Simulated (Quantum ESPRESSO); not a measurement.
# Strain and the band edges of MgS

Wanted: volume and shear deformation potentials of MgS, with elastic constants from the same runs. The cell was relaxed beforehand at this level; its volume lies 3.6 % under that of the starting entry.

Calculated with Quantum ESPRESSO 7.5; DFT LDA, scalar-relativistic, plane waves, GBRV ultrasoft pseudopotentials.

**1. The starting structure**

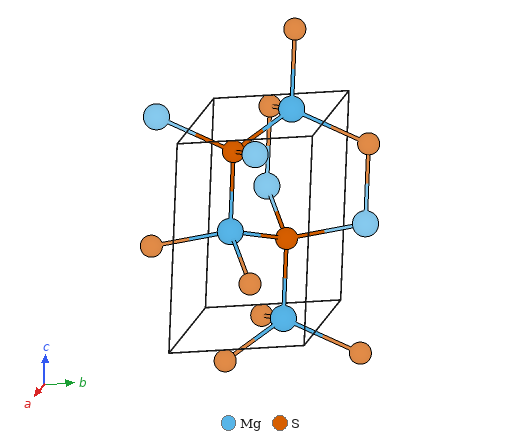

The starting structure, seen slightly off an axis (magnesium blue, sulfur orange). Some periodic images of atoms are drawn too.

Coordinates:

```cif
data_structure
_symmetry_space_group_name_H-M 'P 1'
_symmetry_Int_Tables_number 1
_cell_length_a 3.9841
_cell_length_b 3.9841
_cell_length_c 6.3563
_cell_angle_alpha 90.000
_cell_angle_beta 90.000
_cell_angle_gamma 120.000
_cell_volume 87.37
loop_
_atom_site_label
_atom_site_type_symbol
_atom_site_fract_x
_atom_site_fract_y
_atom_site_fract_z
_atom_site_occupancy
Mg1 Mg 0.66667 0.33333 0.49654 1
Mg2 Mg 0.33333 0.66667 0.99654 1
S3 S 0.33333 0.66667 0.37846 1
S4 S 0.66667 0.33333 0.87846 1
```

**2. Ground state**

The self-consistent density of the unstrained cell, on which its band runs build.

Contents of scf.in:

```
 &control
    calculation='scf',
    prefix='x',
    outdir='./tmp',
    pseudo_dir='./pseudo',
    tprnfor=.true.,
    tstress=.true.,
 /
 &system
    ibrav=0,
    nat=4,
    ntyp=2,
    ecutwfc=45.0,
    ecutrho=270.0,
    occupations='fixed',
    nbnd=18,
 /
 &electrons
    conv_thr=1.0d-12,
    mixing_beta=0.7,
    electron_maxstep=100,
 /
ATOMIC_SPECIES
 Mg     24.3050  Mg.upf
 S      32.0600  S.upf
CELL_PARAMETERS angstrom
     3.984064570    0.000000000    0.000000000
    -1.992032285    3.450301127    0.000000000
     0.000000000    0.000000000    6.356290860
ATOMIC_POSITIONS crystal
 Mg     0.666666667   0.333333333   0.496539184
 Mg     0.333333333   0.666666667   0.996539184
 S      0.333333333   0.666666667   0.378459815
 S      0.666666667   0.333333333   0.878459816
K_POINTS automatic
 6 6 4 0 0 0
```

Run with:

```bash
$ OMP_NUM_THREADS=1 mpirun -n 4 pw.x -nk 4 -in scf.in > scf.out
```

The program printed:

```text
Program PWSCF v.7.5

     This program is part of the open-source Quantum ESPRESSO suite
     for quantum simulation of materials; please cite
         "P. Giannozzi et al., J. Phys.:Condens. Matter 21 395502 (2009);
         "P. Giannozzi et al., J. Phys.:Condens. Matter 29 465901 (2017);
         "P. Giannozzi et al., J. Chem. Phys. 152 154105 (2020);
     in publications or presentations arising from this work. More details at

     Message from routine setup:
[...]
Total force =     0.000006     Total SCF correction =     0.000000

     Computing stress (Cartesian axis) and pressure

          total   stress  (Ry/bohr**3)                   (kbar)     P=        0.05
   0.00000040   0.00000000   0.00000000            0.06        0.00        0.00
   0.00000000   0.00000040   0.00000000            0.00        0.06        0.00
   0.00000000   0.00000000   0.00000025            0.00        0.00        0.04

     Writing all to output data dir ./tmp/x.save/ :
     XML data file, charge density, pseudopotentials, collected wavefunctions

   JOB DONE.
[key lines of the parts left out:]
!    total energy              =    -298.72886596 Ry
convergence has been achieved in  13 iterations
```

Elapsed: 14 s, on 4 MPI ranks of Arm Neoverse V1, shared host; peak memory 0.14 GiB; 55 s of CPU time.

Numbers from this step:

| Item | Value |
| --- | --- |
| free energy | -4064.4133 eV |
| energy per atom | -1016.1033 eV |
| volume per atom | 21.84 Å³ |
| pressure | 0.005333 GPa |
| gap on the ground-state mesh | 3.349 eV |

At this level the gap is 3.35 eV on the k-mesh of the self-consistent run, which can miss the band edges.

**3. Effective masses**

The curvature is taken from levels at small steps around each extremum, in 13 directions and at two step lengths.

Contents of bands.in:

```
 &control
  verbosity = 'high'
    calculation='bands',
    prefix='x',
    outdir='./tmp',
    pseudo_dir='./pseudo',
 /
 &system
  nbnd = 26
    ibrav=0,
    nat=4,
    ntyp=2,
    ecutwfc=45.0,
    ecutrho=270.0,
    occupations='fixed',
 /
 &electrons
  diago_full_acc = .true.
  diago_thr_init = 1.0d-9
    conv_thr=1.0d-12,
    mixing_beta=0.7,
    electron_maxstep=100,
 /
ATOMIC_SPECIES
 Mg     24.3050  Mg.upf
 S      32.0600  S.upf
CELL_PARAMETERS angstrom
     3.984064570    0.000000000    0.000000000
    -1.992032285    3.450301127    0.000000000
     0.000000000    0.000000000    6.356290860
ATOMIC_POSITIONS crystal
 Mg     0.666666667   0.333333333   0.496539184
 Mg     0.333333333   0.666666667   0.996539184
 S      0.333333333   0.666666667   0.378459815
 S      0.666666667   0.333333333   0.878459816
K_POINTS crystal
 159
   0.000000000  0.000000000  0.000000000 1
   0.005072669 -0.002536334  0.000000000 1
   0.000000000  0.004393060  0.000000000 1
   0.000000000  0.000000000  0.008093081 1
   0.003586918  0.001312903  0.000000000 1
   0.003586918 -0.004899822  0.000000000 1
   0.003586918 -0.001793459  0.005722672 1
   0.003586918 -0.001793459 -0.005722672 1
      [... 151 more points cut here ...]
```

Run with:

```bash
$ OMP_NUM_THREADS=1 mpirun -n 4 pw.x -nk 4 -in bands.in > bands.out
```

The program printed:

```text
[banner, memory and clock lines left out]
Program PWSCF v.7.5

     Atomic positions and unit cell read from directory:
     ./tmp/x.save/

     Message from routine setup:
     using ibrav=0 with symmetry is DISCOURAGED, use correct ibrav instead

     G-vector sticks info

     bravais-lattice index     =            0
     lattice parameter (alat)  =       7.5288  a.u.
     unit-cell volume          =     589.6356 (a.u.)^3
     number of atoms/cell      =            4
     number of atomic types    =            2
     number of electrons       =        32.00
[...]
k = 0.0051 0.0000 0.0000 (  2953 PWs)   bands (ev):

[...]
12.4060  12.4069

          k = 0.0000 0.0051 0.0000 (  2949 PWs)   bands (ev):

[...]
12.4060  12.4069

          k = 0.0000 0.0000 0.0051 (  2953 PWs)   bands (ev):

[...]
12.4083  12.4083

     [... levels at further points cut ...]
          k = 0.0110-0.0110-0.0110 (  2953 PWs)   bands (ev):

[...]
-8.2771  -7.4654  -0.1909   2.6403   2.6452   3.0794   3.0870   3.2272
     6.5947   7.8048  10.5832  10.5955  11.3470  11.6410  11.6533  12.3181
    12.3974  12.4053

     XML data file, pseudopotentials, collected wavefunctions
```

Run time: 53 s. Hardware: 4 MPI ranks; peak memory 0.09 GiB.

This step gave:

```yaml
gap: 3.349 eV
least_direct_gap_at_the_extrema: 3.349 eV
```

Principal masses from central differences at 0.008 and 0.03 1/Å; none where several bands meet, where no mass tensor could be fitted or where the gap at the point is too small for a parabola; 0.04 and 0.08 1/Å away from Γ, extrapolated to zero step, since the plane-wave count jumps with k. Band extrema:

```
      band          point  k1   k2      k3  valleys in the zone  degeneracy  E - E_VBM (eV)  direct gap there (eV)  m1 (m_e)  m2 (m_e)  m3 (m_e)  DOS mass of one valley (m_e)  conductivity mass (m_e)  non-parabolicity (1/eV)
conduction              Γ   0    0       0                    1           1           3.349                  3.349     0.244     0.253     0.253                          0.25                     0.25                        -
conduction  (0,-0.5,0.34)   0  0.5  0.3412                    6           1           4.222                  4.905     0.353      0.39     0.971                         0.511                    0.467                        -
   valence              Γ   0    0       0                    1           1               0                  3.349      0.24      3.46      3.46                          1.42                    0.632                        -
```

The refined gap is 3.349 eV, within a few meV of the value on the ground-state mesh.

**4. Ground state of the strained cell: uniform, +1 %**

Uniform scaling of the cell gives the volume potentials and the stiffness against it.

The cell differs from the one that the last finished run ended in (a 3.984 → 4.024 Å, b 3.984 → 4.024 Å, c 6.356 → 6.420 Å).

Contents of relax.in:

```
 &control
    calculation='relax',
    prefix='x',
    outdir='./tmp',
    pseudo_dir='./pseudo',
    tprnfor=.true.,
    tstress=.true.,
    forc_conv_thr=1.5d-04,
    etot_conv_thr=1.0d-06,
    nstep=40,
 /
 &system
    ibrav=0,
    nat=4,
    ntyp=2,
    ecutwfc=45.0,
    ecutrho=270.0,
    occupations='fixed',
    nbnd=18,
 /
 &electrons
    conv_thr=1.0d-10,
    mixing_beta=0.7,
    electron_maxstep=100,
 /
 &ions
 /
ATOMIC_SPECIES
 Mg     24.3050  Mg.upf
 S      32.0600  S.upf
CELL_PARAMETERS angstrom
     4.023905215    0.000000000    0.000000000
    -2.011952608    3.484804139    0.000000000
     0.000000000    0.000000000    6.419853769
ATOMIC_POSITIONS crystal
 Mg     0.666666667   0.333333333   0.496539184
 Mg     0.333333333   0.666666667   0.996539184
 S      0.333333333   0.666666667   0.378459815
 S      0.666666667   0.333333333   0.878459816
K_POINTS automatic
 6 6 4 0 0 0
```

Run with:

```bash
$ OMP_NUM_THREADS=1 mpirun -n 4 pw.x -nk 4 -in relax.in > relax.out
```

The program printed:

```text
[banner, memory and clock lines left out]
Program PWSCF v.7.5

     Message from routine setup:
     using ibrav=0 with symmetry is DISCOURAGED, use correct ibrav instead

     G-vector sticks info

     bravais-lattice index     =            0
     lattice parameter (alat)  =       7.6041  a.u.
     unit-cell volume          =     607.5022 (a.u.)^3
     number of atoms/cell      =            4
     number of atomic types    =            2
     number of electrons       =        32.00
[...]
bfgs converged in   4 scf cycles and   3 bfgs steps
     (criteria: energy <  1.0E-06 Ry, force <  1.5E-04 Ry/Bohr)

     End of BFGS Geometry Optimization

     Final energy             =    -298.7278578553 Ry

     File ./tmp/x.bfgs deleted, as requested
Begin final coordinates

ATOMIC_POSITIONS (crystal)
[...]
S                0.3333333330        0.6666666670        0.3783753987
S                0.6666666670        0.3333333330        0.8783753997
End final coordinates

     XML data file, charge density, pseudopotentials, collected wavefunctions
[key lines of the parts left out:]
!    total energy              =    -298.72785786 Ry
convergence has been achieved in   5 iterations
```

Run time: 30 s. Hardware: 4 MPI ranks; peak memory 0.21 GiB; 2 min of CPU time.

Hardly anything moved in the relaxation; the energy changed by under 0.2 meV an atom.

**5. Strained cell: uniform, +1 %**

The levels at the band extrema in this cell.

Contents of bands.in:

```
 &control
  verbosity = 'high'
    calculation='bands',
    prefix='x',
    outdir='./tmp',
    pseudo_dir='./pseudo',
 /
 &system
  nbnd = 23
    ibrav=0,
    nat=4,
    ntyp=2,
    ecutwfc=45.0,
    ecutrho=270.0,
    occupations='fixed',
 /
 &electrons
  diago_full_acc = .true.
  diago_thr_init = 1.0d-9
    conv_thr=1.0d-10,
    mixing_beta=0.7,
    electron_maxstep=100,
 /
 ATOMIC_SPECIES
 Mg     24.3050  Mg.upf
 S      32.0600  S.upf
CELL_PARAMETERS angstrom
     4.023905215    0.000000000    0.000000000
    -2.011952608    3.484804139    0.000000000
     0.000000000    0.000000000    6.419853769
ATOMIC_POSITIONS crystal
 Mg     0.666666667   0.333333333   0.496623600
 Mg     0.333333333   0.666666667   0.996623600
 S      0.333333333   0.666666667   0.378375399
 S      0.666666667   0.333333333   0.878375400
K_POINTS crystal
 2
   0.000000000  0.000000000  0.000000000 1
   0.000000000  0.000000000  0.000000000 1
```

Run with:

```bash
$ OMP_NUM_THREADS=1 mpirun -n 4 pw.x -nk 4 -in bands.in > bands.out
```

The program printed:

```text
[banner, memory and clock lines left out]
Program PWSCF v.7.5

     Atomic positions and unit cell read from directory:
     ./tmp/x.save/

     Message from routine setup:
     using ibrav=0 with symmetry is DISCOURAGED, use correct ibrav instead

     Message from routine divide_et_impera:
     suboptimal parallelization: some nodes have no k-points

     G-vector sticks info

     bravais-lattice index     =            0
     lattice parameter (alat)  =       7.6041  a.u.
     unit-cell volume          =     607.5022 (a.u.)^3
     number of atoms/cell      =            4
[...]
ethr =  1.00E-09,  avg # of iterations = 54.0

     End of band structure calculation

          k = 0.0000 0.0000 0.0000 (  3091 PWs)   bands (ev):

   -70.1894 -70.1893 -37.6305 -37.6275 -37.6259 -37.6259 -37.6254 -37.6254
    -8.4258  -7.6629  -0.3405   2.4108   2.4108   2.8388   2.8388   2.9764
     6.1779   7.4460  10.2831  10.2831  11.0218  11.3214  11.3214

          k = 0.0000 0.0000 0.0000 (  3091 PWs)   bands (ev):

   -70.1894 -70.1893 -37.6305 -37.6275 -37.6259 -37.6259 -37.6254 -37.6254
    -8.4258  -7.6629  -0.3405   2.4108   2.4108   2.8388   2.8388   2.9764
     6.1779   7.4460  10.2831  10.2831  11.0218  11.3214  11.3214

     XML data file, pseudopotentials, collected wavefunctions
```

Run time: 2.3 s. Hardware: 4 MPI ranks; peak memory 0.21 GiB; 8.8 s of CPU time.

From the highest filled level of the list; bands 1 to 16 are filled. Levels at the listed points:

| k1 | k2 | k3 | band 14 (eV) | band 15 (eV) | band 16 (eV) | band 17 (eV) | band 18 (eV) | band 19 (eV) |
| --- | --- | --- | --- | --- | --- | --- | --- | --- |
| 0 | 0 | 0 | -0.1375 | -0.1375 | 0 | 3.201 | 4.47 | 7.307 |
| 0 | 0 | 0 | -0.1375 | -0.1375 | 0 | 3.201 | 4.47 | 7.307 |

**6. Ground state of the strained cell: uniform, -1 %**

The opposite sign, so that central differences cancel the even orders.

The cell differs from the one that the last finished run ended in (a 4.024 → 3.944 Å, b 4.024 → 3.944 Å, c 6.420 → 6.293 Å).

relax.in: that of step 4 with these lines changed.

```diff
@@ -31,5 +31,5 @@
 CELL_PARAMETERS angstrom
-     4.023905215    0.000000000    0.000000000
-    -2.011952608    3.484804139    0.000000000
-     0.000000000    0.000000000    6.419853769
+     3.944223924    0.000000000    0.000000000
+    -1.972111962    3.415798116    0.000000000
+     0.000000000    0.000000000    6.292727951
 ATOMIC_POSITIONS crystal
```

Run with:

```bash
$ OMP_NUM_THREADS=1 mpirun -n 4 pw.x -nk 4 -in relax.in > relax.out
```

The program printed:

```text
[banner, memory and clock lines left out]
Program PWSCF v.7.5

     Message from routine setup:
     using ibrav=0 with symmetry is DISCOURAGED, use correct ibrav instead

     G-vector sticks info

     bravais-lattice index     =            0
     lattice parameter (alat)  =       7.4535  a.u.
     unit-cell volume          =     572.1229 (a.u.)^3
     number of atoms/cell      =            4
     number of atomic types    =            2
     number of electrons       =        32.00
[...]
bfgs converged in   3 scf cycles and   2 bfgs steps
     (criteria: energy <  1.0E-06 Ry, force <  1.5E-04 Ry/Bohr)

     End of BFGS Geometry Optimization

     Final energy             =    -298.7276395552 Ry

     File ./tmp/x.bfgs deleted, as requested
Begin final coordinates

ATOMIC_POSITIONS (crystal)
[...]
S                0.3333333330        0.6666666670        0.3785113451
S                0.6666666670        0.3333333330        0.8785113461
End final coordinates

     XML data file, charge density, pseudopotentials, collected wavefunctions
[key lines of the parts left out:]
!    total energy              =    -298.72763956 Ry
convergence has been achieved in   5 iterations
```

Run time: 17 s. Hardware: 4 MPI ranks; peak memory 0.21 GiB.

No atom moved by 0.005 Å in the relaxation.

**7. Strained cell: uniform, -1 %**

Contents of bands.in:

```
 &control
  verbosity = 'high'
    calculation='bands',
    prefix='x',
    outdir='./tmp',
    pseudo_dir='./pseudo',
 /
 &system
  nbnd = 23
    ibrav=0,
    nat=4,
    ntyp=2,
    ecutwfc=45.0,
    ecutrho=270.0,
    occupations='fixed',
 /
 &electrons
  diago_full_acc = .true.
  diago_thr_init = 1.0d-9
    conv_thr=1.0d-10,
    mixing_beta=0.7,
    electron_maxstep=100,
 /
 ATOMIC_SPECIES
 Mg     24.3050  Mg.upf
 S      32.0600  S.upf
CELL_PARAMETERS angstrom
     3.944223924    0.000000000    0.000000000
    -1.972111962    3.415798116    0.000000000
     0.000000000    0.000000000    6.292727951
ATOMIC_POSITIONS crystal
 Mg     0.666666667   0.333333333   0.496487654
 Mg     0.333333333   0.666666667   0.996487654
 S      0.333333333   0.666666667   0.378511345
 S      0.666666667   0.333333333   0.878511346
K_POINTS crystal
 2
   0.000000000  0.000000000  0.000000000 1
   0.000000000  0.000000000  0.000000000 1
```

Run with:

```bash
$ OMP_NUM_THREADS=1 mpirun -n 4 pw.x -nk 4 -in bands.in > bands.out
```

The program printed:

```text
[banner, memory and clock lines left out]
Program PWSCF v.7.5

     Atomic positions and unit cell read from directory:
     ./tmp/x.save/

     Message from routine setup:
     using ibrav=0 with symmetry is DISCOURAGED, use correct ibrav instead

     Message from routine divide_et_impera:
     suboptimal parallelization: some nodes have no k-points

     G-vector sticks info

     bravais-lattice index     =            0
     lattice parameter (alat)  =       7.4535  a.u.
     unit-cell volume          =     572.1229 (a.u.)^3
     number of atoms/cell      =            4
[...]
ethr =  1.00E-09,  avg # of iterations = 52.0

     End of band structure calculation

          k = 0.0000 0.0000 0.0000 (  2863 PWs)   bands (ev):

   -69.5106 -69.5104 -36.9567 -36.9527 -36.9516 -36.9516 -36.9509 -36.9509
    -8.1263  -7.2592  -0.0422   2.8934   2.8934   3.3478   3.3478   3.4992
     7.0005   8.1586  10.9103  10.9103  11.6791  11.9924  11.9924

          k = 0.0000 0.0000 0.0000 (  2863 PWs)   bands (ev):

   -69.5106 -69.5104 -36.9567 -36.9527 -36.9516 -36.9516 -36.9509 -36.9509
    -8.1263  -7.2592  -0.0422   2.8934   2.8934   3.3478   3.3478   3.4992
     7.0005   8.1586  10.9103  10.9103  11.6791  11.9924  11.9924

     XML data file, pseudopotentials, collected wavefunctions
```

Wall time 1.9 s (4 MPI ranks); peak memory 0.21 GiB.

From the highest filled level of the list; bands 1 to 16 are filled. Levels at the listed points:

```csv
k1,k2,k3,band 14 (eV),band 15 (eV),band 16 (eV),band 17 (eV),band 18 (eV),band 19 (eV)
0,0,0,-0.1514,-0.1514,0,3.501,4.66,7.411
0,0,0,-0.1514,-0.1514,0,3.501,4.66,7.411
```

**8. Ground state of the strained cell: along x, +1 %**

A stretch along x gives the potentials and stresses for that axis.

The cell differs from the one that the last finished run ended in (a 3.944 → 4.024 Å, b 3.944 → 3.994 Å, c 6.293 → 6.356 Å, γ 120.0 → 120.2°).

relax.in: that of step 6 with these lines changed.

```diff
@@ -31,5 +31,5 @@
 CELL_PARAMETERS angstrom
-     3.944223924    0.000000000    0.000000000
-    -1.972111962    3.415798116    0.000000000
-     0.000000000    0.000000000    6.292727951
+     4.023905215    0.000000000    0.000000000
+    -2.011952608    3.450301127    0.000000000
+     0.000000000    0.000000000    6.356290860
 ATOMIC_POSITIONS crystal
```

Run with:

```bash
$ OMP_NUM_THREADS=1 mpirun -n 4 pw.x -nk 4 -in relax.in > relax.out
```

The program printed:

```text
[banner, memory and clock lines left out]
Program PWSCF v.7.5

     Message from routine setup:
     using ibrav=0 with symmetry is DISCOURAGED, use correct ibrav instead

     G-vector sticks info

     bravais-lattice index     =            0
     lattice parameter (alat)  =       7.6041  a.u.
     unit-cell volume          =     595.5320 (a.u.)^3
     number of atoms/cell      =            4
     number of atomic types    =            2
     number of electrons       =        32.00
[...]
bfgs converged in   8 scf cycles and   7 bfgs steps
     (criteria: energy <  1.0E-06 Ry, force <  1.5E-04 Ry/Bohr)

     End of BFGS Geometry Optimization

     Final energy             =    -298.7287125577 Ry

     File ./tmp/x.bfgs deleted, as requested
Begin final coordinates

ATOMIC_POSITIONS (crystal)
[...]
S                0.3324665765        0.6649331539        0.3790069395
S                0.6675334235        0.3350668461        0.8790069405
End final coordinates

     XML data file, charge density, pseudopotentials, collected wavefunctions
[key lines of the parts left out:]
!    total energy              =    -298.72871256 Ry
convergence has been achieved in   5 iterations
```

Wall time 91 s (4 MPI ranks); peak memory 0.21 GiB.

Relaxation path:

```csv
step,energy less that of the first step (eV),largest force (eV/Å)
1,0.0000,0.0734
2,-0.0004,0.0568
3,-0.0006,0.0388
4,-0.0009,0.0123
5,-0.0009,0.0043
6,-0.0009,0.0042
7,-0.0009,0.0040
8,-0.0009,0.0037
```

Final coordinates:

```cif
data_structure
_symmetry_space_group_name_H-M 'P 1'
_symmetry_Int_Tables_number 1
_cell_length_a 4.0239
_cell_length_b 3.9941
_cell_length_c 6.3563
_cell_angle_alpha 90.000
_cell_angle_beta 90.000
_cell_angle_gamma 120.247
_cell_volume 88.25
loop_
_atom_site_label
_atom_site_type_symbol
_atom_site_fract_x
_atom_site_fract_y
_atom_site_fract_z
_atom_site_occupancy
Mg1 Mg 0.66728 0.33457 0.49599 1
Mg2 Mg 0.33272 0.66543 0.99599 1
S3 S 0.33247 0.66493 0.37901 1
S4 S 0.66753 0.33507 0.87901 1
```

The relaxation ends 0.2 meV an atom lower, with a largest force of 0.0037 eV/Å.

(Continued in part 2 of 2.)

[Launcher and loader lines and one remark on files are left out of these logs.]

[Logs are printed without paths, hosts, clocks, repeated set-up lines and the standing remarks that a program may print on its own settings, such as how far it seeks lower states.]

[Hosts, paths, dates, database ids (printed as entryN), source tags and the programs' standing remarks are cut or masked in the printed files.]
